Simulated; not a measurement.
Ga₂PN: geometry relaxation

System: Ga₂PN (R3m, 4 atoms in the cell).
Method: DFT r2SCAN, scalar-relativistic, plane waves, PAW, no spin polarisation.

The structure was made by swapping elements on the sites of another compound; it need not be a known phase. It belongs to a series of runs on one base structure; here: As -> N on all its sites, cell and atoms relaxed.

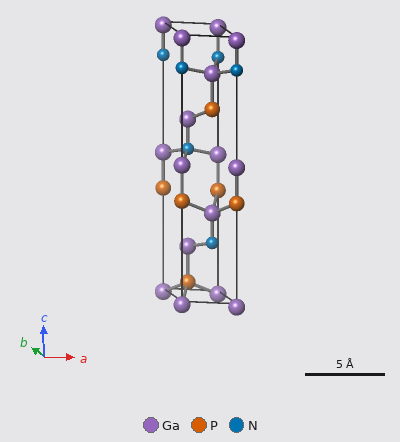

The input geometry (ball-and-stick view of the cell 3 times as large as that of the calculation, set on its symmetry axes, seen slightly off an axis). An atom can appear more than once, as a periodic image. Near neighbours in the periodic cell (some may lie outside the picture): Ga has 1 N at 1.95 Å and 3 P at 2.25 Å; Ga has 3 N at 2.11 Å and 1 P at 2.34 Å; P has 4 Ga at 2.25 to 2.34 Å; N has 4 Ga at 1.95 to 2.11 Å.

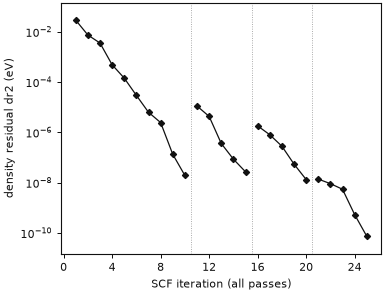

Convergence of the self-consistent field: density residual dr2 against the SCF iteration. The dotted lines part the SCF passes of the relaxation: geometry steps, rejected trials and re-solves on a re-selected basis. The passes take 10, 5, 5 and 5 iterations.

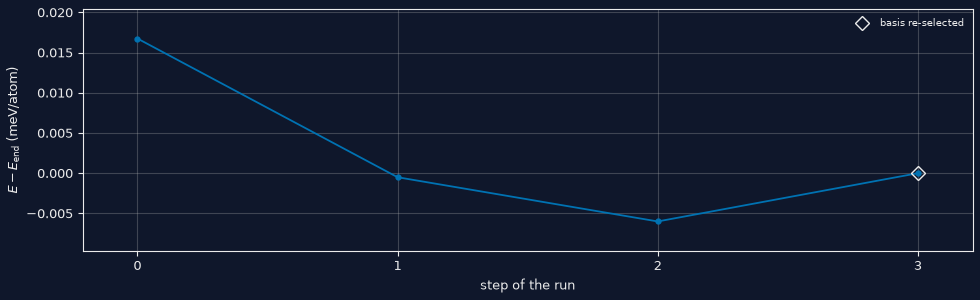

Progress of the relaxation, step by step (the first geometry is step 0 here and step 1 in the log). No atom moves by more than 0.005 Å relative to the cell. The energy falls by next to nothing (0.0 meV per atom) in 2 geometry steps. The largest force component goes from 0.032 to 0.0073 eV/Å. Pressure: −0.09 GPa at the start and 0.00 GPa at the end. A last SCF at the same geometry on a re-selected plane-wave basis shifts the energy by +0.0 meV per atom.

The input and output of the run follow.

## Input file
```yaml
crystal:
  lattice:
    - [1.7615743401, 1.0170454195, 5.8195387531]
    - [-1.7615743401, 1.0170454195, 5.8195387531]
    - [0.0, -2.0340908389, 5.8195387531]
  atoms:
    - { symbol: Ga, position: [1.0125082906, 1.0125082906, 1.0125082906] }
    - { symbol: Ga, position: [0.4894805368, 0.4894805368, 0.4894805368] }
    - { symbol: P, position: [0.6237637012, 0.6237637012, 0.6237637012] }
    - { symbol: "N", position: [0.1242474615, 0.1242474615, 0.1242474615] }
basis:
  ecutwfc: 500
kpoints:
  mp_grid: { grid: [12, 12, 12] }
hamiltonian:
  xc: r2scan
scf:
  occupations: { method: gaussian, width: 0.1 }
output:
  forces: true
  stress: true
  eigenvalues: true
relax:
  adjacent_minimum: "off"
  f_tol: 0.01
  max_steps: 60
  cell: { stress_tol: 0.1 }
```

Launch command:
```bash
dft run input.yaml --threads 2 --pin off --max-ram 5120MiB --backend cpu --events-out ev --progress --plain --runs-dir out
```

## What the program printed
```
basis.fft_grid_basis auto: the FFT boxes are laid along the combinations [[1, 0, -1], [0, 1, -1], [0, 0, 1]] of the cell's own vectors, 3.523, 3.523 and 6.165 Å long. The dense box has 27×27×45 points. Along the cell's own vectors, as sized, it would have 45×45×45, 2.78 times as many. Of the 6 symmetry operations that the crystal satisfies within crystal.symmetry.tolerance (time reversal apart; of a slab, those that keep its plane) the dense box along the cell's own vectors carries 6, and the one as laid loses 4 of those. basis.fft_grid_basis: typed keeps the cell's own vectors: state it where this run's energies or levels are differenced outside the engine with another run's, or held beside a run that keeps those vectors.
Engine: dft, x86_64-unknown-linux-gnu
Pseudopotentials: kind: paw
Pseudopotential: Ga, paw, valence charge 13, recommended cutoff 500 eV (meta_gga), Ga.paw
Pseudopotential: P, paw, valence charge 5, recommended cutoff 500 eV (meta_gga), P.paw
Pseudopotential: N, paw, valence charge 5, recommended cutoff 500 eV (meta_gga), N.paw
Functional definition: r2SCAN
  parameter k0 = 0.174
  parameter k1 = 0.065
  parameter a1 = 4.9479
  exchange = r2scan_x(k0 = k0, k1 = k1, a1 = a1)
  correlation = r2scan_c
Crystal: 4 atoms, lattice volume = 62.558 Å³
Basis set: ecut = 500 eV, 1587 PW (Γ), FFT grids on a1−a3, a2−a3, a3, exchange–correlation on 108×108×180 points (64 copies of the dense FFT grid, shifted against one another)
Bands: 22, of which v1, the nominal top of the filled ones, is band 18 counted from 1 (17 counted from 0)
Symmetry: 6 space group operations
Space group: R3m (ITA 160), of the structure as read, at distance tolerance 4.0e-5 Å
k-points: 189 of 1728 (time reversal used)
Non-local potential: Ga, projectors of the file, l = 0: 2, l = 1: 2, l = 2: 3, l = 3: 1
Non-local potential: P, projectors of the file, l = 0: 2, l = 1: 2, l = 2: 2
Non-local potential: N, projectors of the file, l = 0: 2, l = 1: 2, l = 2: 1
PAW form: soft (Blöchl's): semilocal exchange-correlation on the pseudo side does not see the compensation charge
PAW frozen core: Ga, regenerated for the run's functional (the file was generated under x = pbe(κ = 0.804, μ = 0.2195149727645171), c = pbe(β = 0.06672455060314922))
PAW frozen core: P, regenerated for the run's functional (the file was generated under x = pbe(κ = 0.804, μ = 0.2195149727645171), c = pbe(β = 0.06672455060314922))
PAW frozen core: N, regenerated for the run's functional (the file was generated under x = pbe(κ = 0.804, μ = 0.2195149727645171), c = pbe(β = 0.06672455060314922))
PAW one-centre angular grid: Ga, 590 points (default); XC on 160 Gauss nodes
PAW one-centre angular grid: P, 302 points (default); XC on 160 Gauss nodes
PAW one-centre angular grid: N, 302 points (default); XC on 160 Gauss nodes
Initial density: superposition of atomic densities (neutral atoms: chi_scale 0, normalization atom), corrected by the library's trained network
Initial wavefunctions: pseudopotential atomic-orbital guess
Functional: x = r2scan, c = r2scan; τ floored in thin density (d = 2e-4 eV/Å³)
SCF iter   1: F=—  HF=-8725.634061 eV  |F-HF|=—  |Δ(HF+E_count)|=         —  Δρ=9.87e-3  dr2=2.90e-2  dr2_τ=6.13e-2  ethr=1.77e-3  ⟨swp⟩=5.9  Hψ=19975  notcnv=0
preconditioner: auto → Kerker (q_TF=auto, 2.488 Å⁻¹)  [metal: Δε(μ)=0.046 eV  Ē_g=15.648 eV  σ=0.100 eV  W_gap=0.26  n_scr=16 (ndim 8)  ℏωp=28.2 eV  f_vac=0.006  D(μ)=0.25/eV (n_scr^D=0)]
SCF iter   2: F=—  HF=-8725.672586 eV  |F-HF|=—  |Δ(HF+E_count)|=   3.85e-2  Δρ=4.11e-3  dr2=7.47e-3  dr2_τ=3.07e-4  ethr=8.06e-5  ⟨swp⟩=2.0  Hψ=9832  notcnv=0
SCF iter   3: F=—  HF=-8725.672045 eV  |F-HF|=—  |Δ(HF+E_count)|=   5.42e-4  Δρ=2.91e-3  dr2=3.58e-3  dr2_τ=4.96e-5  ethr=2.08e-5  ⟨swp⟩=2.5  Hψ=7636  notcnv=0
SCF iter   4: F=—  HF=-8725.671772 eV  |F-HF|=—  |Δ(HF+E_count)|=   2.73e-4  Δρ=6.71e-4  dr2=4.89e-4  dr2_τ=5.90e-6  ethr=9.93e-6  ⟨swp⟩=1.0  Hψ=4166  notcnv=0
SCF iter   5: F=—  HF=-8725.671729 eV  |F-HF|=—  |Δ(HF+E_count)|=   4.25e-5  Δρ=2.59e-4  dr2=1.44e-4  dr2_τ=2.44e-6  ethr=1.36e-6  ⟨swp⟩=2.0  Hψ=7366  notcnv=0
SCF iter   6: F=—  HF=-8725.671705 eV  |F-HF|=—  |Δ(HF+E_count)|=   2.43e-5  Δρ=1.50e-4  dr2=2.97e-5  dr2_τ=2.48e-7  ethr=4.00e-7  ⟨swp⟩=2.0  Hψ=7582  notcnv=0
SCF iter   7: F=—  HF=-8725.671693 eV  |F-HF|=—  |Δ(HF+E_count)|=   1.24e-5  Δρ=8.14e-5  dr2=6.33e-6  dr2_τ=2.52e-7  ethr=8.24e-8  ⟨swp⟩=2.0  Hψ=7693  notcnv=0
SCF iter   8: F=—  HF=-8725.671692 eV  |F-HF|=—  |Δ(HF+E_count)|=   2.09e-7  Δρ=4.69e-5  dr2=2.46e-6  dr2_τ=1.44e-7  ethr=1.76e-8  ⟨swp⟩=2.0  Hψ=7254  notcnv=0
SCF iter   9: F=—  HF=-8725.671692 eV  |F-HF|=—  |Δ(HF+E_count)|=   3.42e-7  Δρ=1.22e-5  dr2=1.35e-7  dr2_τ=4.36e-9  ethr=6.83e-9  ⟨swp⟩=2.0  Hψ=6350  notcnv=0
SCF iter  10: F=-8725.671692 eV  HF=-8725.671692 eV  |F-HF|=1.44e-9  |Δ(HF+E_count)|=   5.67e-8  Δρ=5.02e-6  dr2=1.94e-8  dr2_τ=9.41e-10  ethr=2.78e-10  ⟨swp⟩=6.1  Hψ=18123  notcnv=0
SCF 1 converged in 10 iterations: F = -8725.671692 eV  dr2 = 1.94e-8
  greatest PAW one-centre occupation: 0.995 electrons in one spin orbital (limit 2), on the Ga atom at site 1 (counted from 0), in its partial waves of l = 2
relax step   1: F+E_penalty+E_count = -8725.67169218 eV  Δ(F+E_penalty+E_count) = +0.000e0 eV  max|allowed force component| = 3.201e-2 eV/Å  Δτ_max = 0.0000 Å  P = -0.086 GPa  Ω = 62.558 Å³  (10 SCF iters, dr2 threshold 1.00e-7 eV, accepted)
Crystal: 4 atoms, lattice volume = 62.518 Å³
Initial density: handed on by an earlier stage of this run
Initial wavefunctions: those handed on with the density
iter 1 solved again at ethr=2.72e-8 eV; its pass at ethr=3.10e-3 eV (dr2=9.79e-6 eV) is discarded
SCF iter   1: F=—  HF=-8725.671732 eV  |F-HF|=—  |Δ(HF+E_count)|=         —  Δρ=1.89e-4  dr2=1.12e-5  dr2_τ=1.41e-5  ethr=2.72e-8  ⟨swp⟩=3.0  Hψ=23491  notcnv=0
preconditioner: auto → Kerker (q_TF=auto, 2.489 Å⁻¹)  [metal: Δε(μ)=0.045 eV  Ē_g=15.519 eV  σ=0.100 eV  W_gap=0.25  n_scr=16 (ndim 8)  ℏωp=28.2 eV  f_vac=0.006  D(μ)=0.26/eV (n_scr^D=0)]
SCF iter   2: F=—  HF=-8725.671761 eV  |F-HF|=—  |Δ(HF+E_count)|=   2.86e-5  Δρ=1.09e-4  dr2=4.34e-6  dr2_τ=5.01e-8  ethr=2.72e-8  ⟨swp⟩=2.0  Hψ=7546  notcnv=0
SCF iter   3: F=—  HF=-8725.671761 eV  |F-HF|=—  |Δ(HF+E_count)|=   2.66e-7  Δρ=2.11e-5  dr2=3.63e-7  dr2_τ=2.89e-8  ethr=1.20e-8  ⟨swp⟩=3.0  Hψ=7597  notcnv=0
SCF iter   4: F=—  HF=-8725.671761 eV  |F-HF|=—  |Δ(HF+E_count)|=   3.04e-8  Δρ=1.11e-5  dr2=8.67e-8  dr2_τ=2.22e-9  ethr=2.01e-10  ⟨swp⟩=6.4  Hψ=20276  notcnv=0
SCF iter   5: F=-8725.671761 eV  HF=-8725.671761 eV  |F-HF|=1.26e-8  |Δ(HF+E_count)|=   4.81e-9  Δρ=5.33e-6  dr2=2.71e-8  dr2_τ=3.74e-10  ethr=2.01e-10  ⟨swp⟩=5.0  Hψ=15692  notcnv=0
SCF 2 converged in 5 iterations: F = -8725.671761 eV  dr2 = 2.71e-8
relax step   2: F+E_penalty+E_count = -8725.67176053 eV  Δ(F+E_penalty+E_count) = -6.835e-5 eV  max|allowed force component| = 2.068e-2 eV/Å  Δτ_max = 0.0012 Å  P = -0.024 GPa  Ω = 62.518 Å³  energy of the carried Pulay correction = +1.561e-5 eV  (5 SCF iters, dr2 threshold 7.24e-8 eV, accepted)
Crystal: 4 atoms, lattice volume = 62.500 Å³
iter 1 solved again at ethr=5.03e-9 eV; its pass at ethr=3.10e-3 eV (dr2=1.81e-6 eV) is discarded
SCF iter   1: F=—  HF=-8725.671779 eV  |F-HF|=—  |Δ(HF+E_count)|=         —  Δρ=7.04e-5  dr2=1.82e-6  dr2_τ=1.24e-5  ethr=5.03e-9  ⟨swp⟩=2.7  Hψ=22615  notcnv=0
preconditioner: auto → Kerker (q_TF=auto, 2.489 Å⁻¹)  [metal: Δε(μ)=0.045 eV  Ē_g=15.520 eV  σ=0.100 eV  W_gap=0.25  n_scr=16 (ndim 8)  ℏωp=28.2 eV  f_vac=0.006  D(μ)=0.26/eV (n_scr^D=0)]
SCF iter   2: F=—  HF=-8725.671783 eV  |F-HF|=—  |Δ(HF+E_count)|=   3.87e-6  Δρ=4.00e-5  dr2=8.09e-7  dr2_τ=2.78e-8  ethr=5.03e-9  ⟨swp⟩=2.0  Hψ=7561  notcnv=0
SCF iter   3: F=—  HF=-8725.671783 eV  |F-HF|=—  |Δ(HF+E_count)|=   3.50e-8  Δρ=1.63e-5  dr2=2.83e-7  dr2_τ=1.03e-8  ethr=2.25e-9  ⟨swp⟩=2.6  Hψ=6752  notcnv=0
SCF iter   4: F=—  HF=-8725.671783 eV  |F-HF|=—  |Δ(HF+E_count)|=   1.82e-8  Δρ=5.74e-6  dr2=5.50e-8  dr2_τ=9.63e-10  ethr=7.86e-10  ⟨swp⟩=3.0  Hψ=7575  notcnv=0
SCF iter   5: F=-8725.671783 eV  HF=-8725.671783 eV  |F-HF|=1.40e-8  |Δ(HF+E_count)|=   4.38e-9  Δρ=2.74e-6  dr2=1.34e-8  dr2_τ=8.83e-11  ethr=7.42e-11  ⟨swp⟩=6.0  Hψ=19305  notcnv=0
SCF 3 converged in 5 iterations: F = -8725.671783 eV  dr2 = 1.34e-8
relax step   3: F+E_penalty+E_count = -8725.67178321 eV  Δ(F+E_penalty+E_count) = -2.268e-5 eV  max|allowed force component| = 7.255e-3 eV/Å  Δτ_max = 0.0008 Å  P = +0.002 GPa  Ω = 62.500 Å³  energy of the carried Pulay correction = +2.274e-5 eV  (5 SCF iters, dr2 threshold 2.67e-8 eV, accepted)
Initial wavefunctions: pseudopotential atomic-orbital guess (no wavefunctions were taken with the density)
iter 1 solved again at ethr=8.33e-8 eV; its pass at ethr=3.10e-3 eV (dr2=3.00e-5 eV) is discarded
SCF iter   1: F=—  HF=-8725.671760 eV  |F-HF|=—  |Δ(HF+E_count)|=         —  Δρ=2.75e-6  dr2=1.39e-8  dr2_τ=8.58e-10  ethr=8.33e-8  ⟨swp⟩=4.0  Hψ=33255  notcnv=0
SCF iter   2: F=—  HF=-8725.671759 eV  |F-HF|=—  |Δ(HF+E_count)|=   2.97e-7  Δρ=2.44e-6  dr2=9.18e-9  dr2_τ=9.13e-11  ethr=3.85e-11  ⟨swp⟩=3.1  Hψ=8583  notcnv=0
SCF iter   3: F=—  HF=-8725.671759 eV  |F-HF|=—  |Δ(HF+E_count)|=  3.11e-10  Δρ=1.47e-6  dr2=5.49e-9  dr2_τ=2.24e-11  ethr=2.55e-11  ⟨swp⟩=1.1  Hψ=4181  notcnv=0
SCF iter   4: F=—  HF=-8725.671759 eV  |F-HF|=—  |Δ(HF+E_count)|=   1.03e-9  Δρ=5.76e-7  dr2=5.40e-10  dr2_τ=2.02e-11  ethr=1.52e-11  ⟨swp⟩=2.2  Hψ=5558  notcnv=0
SCF iter   5: F=-8725.671759 eV  HF=-8725.671759 eV  |F-HF|=5.64e-11  |Δ(HF+E_count)|=  1.09e-10  Δρ=2.66e-7  dr2=7.42e-11  dr2_τ=8.96e-12  ethr=1.00e-12  ⟨swp⟩=4.6  Hψ=20469  notcnv=0
SCF 4 converged in 5 iterations: F = -8725.671759 eV  dr2 = 7.42e-11
relax step   4: F+E_penalty+E_count = -8725.67175941 eV  Δ(F+E_penalty+E_count) = +2.380e-5 eV  max|allowed force component| = 7.277e-3 eV/Å  Δτ_max = 0.0000 Å  P = +0.002 GPa  Ω = 62.500 Å³  stress off target by 2.35e-2 GPa  SCF on the basis re-selected at this cell (its energy is not comparable with the rows above)  (5 SCF iters)
basis re-selected at this cell: Δ(F+E_penalty+E_count) = +2.380e-5 eV, ΔP = -0.000 GPa vs the last step (what re-selecting the basis moved, of the pressure what is left beyond the Pulay correction that the steps carried, after the strain that the cell walked since its last selection, with what the two solves' SCF thresholds leave and, on support functions, any second-order correction that the steps lacked; it is no measure of the basis error at this ecutwfc). This SCF's stress stands 2.35e-2 GPa from its target on what of the cell is left free (relax.cell.stress_tol is 1.00e-1 GPa) and its largest allowed force component is 7.28e-3 eV/Å (relax.f_tol is 1.00e-2 eV/Å): within both
SCF converged after 5 iterations
Free energy (F): -8725.671759 eV
Harris-Foulkes:  -8725.671759 eV  (|F-HF|=5.64e-11)
Internal energy: -8725.670459 eV  (E = F + TS)
E sigma→0 (E₀):  -8725.671109 eV
Entropy (-TS):   -0.001300 eV (-0.325 meV/atom)
Fermi energy:    8.965218 eV
--- Per-component energies (eV) ---
  E_band       = -96.407313
  E_kinetic    = 430.515518
  E_local      = -4297.401464  (includes V_loc(G=0)·N_el)
  E_nonlocal   = 936.598022
  E_hartree    = 1985.842637
  E_xc         = -242.452939
  E_vxc        = -268.112065  (∫ρ·V_xc dr)
  E_paw        = -4715.994729  (= ΣΔE_a)
  E_vpaw       = -883.599556  (= ΣTr[D̂ρ^β])
  E_aug_tail   = -0.000060  (compensation charges beyond the density's cutoff)
  E_vtau       = 13.906970  (kinetic-family band-sum trace: ∫τ·v_τ [+ j·A + Jᵃ·Aᵃ] dr)
  E_ewald      = -2821.350898
  E_core_change = -1.426546  (= ΣΔE_core)
  E_smearing   = -0.001300  (= −TS)
  E_closure    = 0.000000  (closes the sum)
  Σ components = -8725.671759   (vs F -8725.671759, Δ=0.00e0)
--- Forces (eV/Å), atoms counted from 1 ---
  atom   1  Ga    -0.00000000    -0.00000000    -0.00727726
  atom   2  Ga     0.00000000    -0.00000000    -0.00449440
  atom   3  P      0.00000000     0.00000000     0.00453135
  atom   4  N     -0.00000000     0.00000000     0.00723971
  max |Σ_I F_I| component: 5.99e-7 eV/Å
--- Stress (GPa, compression-positive) ---
       -0.009312       0.000000       0.000000
        0.000000      -0.009312       0.000000
        0.000000       0.000000       0.023470
  P = ⅓ Tr σ = 0.0016 GPa (0.016 kbar)
--- Band table (eV; the first three rows and the last of 189) ---
  k-point 0: bands = ["-8.1895", "-6.9822", "-6.9822", "-6.9646", "-6.8826", "-6.8826", "-6.3916", "-6.3916", "-6.2474", "-6.2197", "-6.2197", "-3.7648", "0.8946", "6.1145", "6.1145", "7.4350", "8.1617", "9.0755", "9.0755", "13.4436", "14.3010", "14.3010"]
  k-point 1: bands = ["-8.1708", "-7.0174", "-6.9772", "-6.9040", "-6.8828", "-6.8815", "-6.4134", "-6.3862", "-6.2289", "-6.2198", "-6.1964", "-3.6887", "0.9806", "5.5524", "6.0333", "7.3741", "8.2256", "8.8164", "8.8624", "13.7298", "14.3618", "14.6041"]
  k-point 2: bands = ["-8.1250", "-7.0366", "-6.9646", "-6.8936", "-6.8773", "-6.8038", "-6.4527", "-6.3719", "-6.2392", "-6.2195", "-6.0776", "-3.4648", "1.2195", "4.5732", "5.8227", "6.8386", "7.1260", "8.3714", "9.6910", "13.2460", "14.0376", "14.9456"]
  k-point 188: bands = ["-8.1559", "-6.9801", "-6.9801", "-6.9084", "-6.8811", "-6.8811", "-6.3945", "-6.3945", "-6.2211", "-6.2211", "-6.0925", "-4.4911", "3.3201", "4.0045", "6.1615", "6.1615", "8.8936", "8.8936", "9.9157", "12.8627", "13.9715", "14.5844"]
--- Relaxed structure (3 steps of the walk, 3 accepted, 1 SCFs on fresh bases) ---
  F+E_penalty+E_count = -8725.67175941 eV   max|allowed force component| = 7.277e-3 eV/Å   (the final SCF, on the basis selected at the relaxed cell)
  cell:  # Å, volume = 62.4999 Å³
    - [1.7604605847269055, 1.0164023925064773, 5.82151715176967]
    - [-1.7604605847269055, 1.0164023925064773, 5.82151715176967]
    - [1.1054337702667218e-19, -2.0328047849629383, 5.821517151778402]
  atoms:
    - { symbol: Ga, position: [1.0124809498765739, 1.0124809498765739, 1.0124809498765737] }
    - { symbol: Ga, position: [0.4895275453982649, 0.4895275453982649, 0.4895275453982647] }
    - { symbol: P, position: [0.6237153117573339, 0.6237153117573339, 0.6237153117573337] }
    - { symbol: N, position: [0.12427618306782741, 0.12427618306782741, 0.12427618306782737] }
```

## Trajectory as extended XYZ (Å, eV, eV/Å), 4 frames, from step=1 to step=4
```
4
Lattice="1.7616 1.0170 5.8195 -1.7616 1.0170 5.8195 0.0000 -2.0341 5.8195" Properties=species:S:1:pos:R:3:forces:R:3 step=1 energy=-8725.67169 pressure_GPa=-0.09
Ga    0.0000    0.0000   17.6770    0.0000   0.0000  -0.0320
Ga    0.0000    0.0000    8.5457    0.0000   0.0000   0.0082
P     0.0000    0.0000   10.8901    0.0000   0.0000  -0.0005
N     0.0000    0.0000    2.1692    0.0000   0.0000   0.0243
4
Lattice="1.7606 1.0165 5.8226 -1.7606 1.0165 5.8226 0.0000 -2.0329 5.8226" Properties=species:S:1:pos:R:3:forces:R:3 step=2 energy=-8725.67176 pressure_GPa=-0.02
Ga    0.0000    0.0000   17.6860    0.0000   0.0000  -0.0146
Ga    0.0000    0.0000    8.5513    0.0000   0.0000  -0.0096
P     0.0000    0.0000   10.8950    0.0000   0.0000   0.0035
N     0.0000    0.0000    2.1701    0.0000   0.0000   0.0207
4
Lattice="1.7605 1.0164 5.8215 -1.7605 1.0164 5.8215 0.0000 -2.0328 5.8215" Properties=species:S:1:pos:R:3:forces:R:3 step=3 energy=-8725.67178 pressure_GPa=0.00
Ga    0.0000    0.0000   17.6825    0.0000   0.0000  -0.0073
Ga    0.0000    0.0000    8.5494    0.0000   0.0000  -0.0045
P     0.0000    0.0000   10.8929    0.0000   0.0000   0.0045
N     0.0000    0.0000    2.1704    0.0000   0.0000   0.0073
4
Lattice="1.7605 1.0164 5.8215 -1.7605 1.0164 5.8215 0.0000 -2.0328 5.8215" Properties=species:S:1:pos:R:3:forces:R:3 step=4 energy=-8725.67176 pressure_GPa=0.00
Ga    0.0000    0.0000   17.6825    0.0000   0.0000  -0.0073
Ga    0.0000    0.0000    8.5494    0.0000   0.0000  -0.0045
P     0.0000    0.0000   10.8929    0.0000   0.0000   0.0045
N     0.0000    0.0000    2.1704    0.0000   0.0000   0.0072
```

## Summary

| quantity | value |
| --- | --- |
| outcome | converged |
| space group (tolerance 0.01 Å) | R3m (160) |
| electrons treated | 36 |
| free energy | −8725.6718 eV |
| Fermi energy | 8.965 eV |
| gap on the k-point mesh | none (metallic) |
| pressure | 0.00 GPa |
| final volume | 62.50 Å³ |
| largest force (length of the vector) at the end | 0.007 eV/Å |
| final cell | a = 6.166 Å, b = 6.166 Å, c = 6.166 Å, α = 33.18°, β = 33.18°, γ = 33.18° |
| hardware | 2 threads of Intel Xeon @ 2.50GHz (Skylake/Cascade Lake), 189 GiB of memory available, shared host |
| wall time | 3.7 min (CPU time 7.3 min) |
| peak memory | 0.69 GiB |
